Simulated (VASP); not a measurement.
## CdTe: quasiparticle gap against volume, fitted and tested on a withheld row

The database entry behind the starting cell differs from later determinations by our own check (an axis about 1.1 % short against later determinations), so it need not match the best structure at ambient conditions.

System: CdTe, 1 Te and 1 Cd in the cell, space group F-43m. From the study “CdTe: quasiparticle gap under strain”.

Method: G0W0 on r2SCAN; plane waves and PAW (Te_GW, Cd_GW) (VASP 6.6.1). Settings shared by all rows: GW level G0W0, ENCUTGW 150, bands in the sums 280, NOMEGA 48, PAW datasets (Te_GW, Cd_GW), PAW release PBE 64, 6×6×6 k-mesh, ENCUT 300 eV, ISMEAR 0, SIGMA 0.01 eV. A straight line through gap against the logarithm of the volume has a slope of -3.81 eV for G0W0 and -3.27 eV for r2SCAN, which is 14 % shallower; it misses the G0W0 points by up to 3 meV. A parabola through the other points puts the gap at ratio 1.03 at 1.791 eV, against 1.793 eV computed; left out in turn, the inner points are missed by up to 1 meV. In Cd_GW the d shell is in the valence without all the semicore s and p states of the same shell; those stay frozen in the core, and how far that moves the GW gap wasn't tested here.

Each row is one run; the cell is scaled evenly and the fractional positions agree within 0.0002.

Computed values, one withheld:

| volume (Å³/atom) | quasiparticle gap (eV) |
| --- | --- |
| 30.947 | 2.1372 |
| 31.934 | ? |
| 32.922 | 1.9049 |
| 33.909 | 1.7927 |
| 34.897 | 1.6788 |

What quasiparticle gap should the row at volume = 31.934 Å³/atom hold? Fit a suitable law to the other rows.

**Law.** While the same band edges bound the gap, it moves smoothly with the deformation; a parabola in u = ln(V/32.922) holds the slope and its change. In symbols, E_g = c0 + c1 u + c2 u², with quasiparticle gap in eV.

**Fit.** Least squares on 4 rows gives c0 = 1.90557, c1 = -3.81654 and c2 = -1.19711.

| volume (Å³/atom) | u | computed | fit | computed − fit |
| --- | --- | --- | --- | --- |
| 30.947 | -0.061865 | 2.1372 | 2.13710 | 0.00010 |
| 32.922 | 0 | 1.9049 | 1.90557 | -0.00067 |
| 33.909 | 0.029539 | 1.7927 | 1.79179 | 0.00091 |
| 34.897 | 0.05826 | 1.6788 | 1.67916 | -0.00036 |

The slope at u = 0 is -3.82 eV per unit of ln V, the volume deformation potential of the gap.

**Prediction.** At volume = 31.934 Å³/atom, u = -0.03047, so the law predicts 2.02075 eV. The computed value is 2.0208 eV, within one unit of its last digit of the prediction. The row lies between fitted rows, so this is an interpolation.

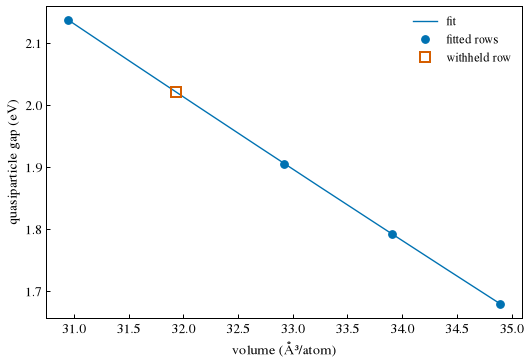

The rows, the fitted law and the withheld row.

Measured cost of this study's runs, whether or not they are used above (VASP, r2SCAN, CdTe, 2 atoms, k-mesh 6×6×6, cutoff 300 eV), all on 8 MPI ranks of AMD EPYC 7R43 (Zen 3), shared host:

| run | bands | screening cutoff | runs | wall time |
| --- | --- | --- | --- | --- |
| SCF and bands | – | – | 1 | 70 s |
| empty bands | – | – | 5 | 35 to 47 s each |
| G0W0 | 280 | 150 eV | 5 | 14 to 18 min each |
| SCF | – | – | 4 | 27 to 40 s each |

Each time is that of one step. Some steps read the files of earlier runs, which need not all be listed here.

[Hosts, paths, dates, database ids (printed as entryN), source tags and the programs' standing remarks are cut or masked in the printed files.]

[Pressures printed for these runs are not shown converged in the cutoff: they can be off by several GPa and have the wrong sign.]

[In band tables of VASP the shares of atoms and orbitals are scaled to a sum of 1 inside the atoms' spheres.]
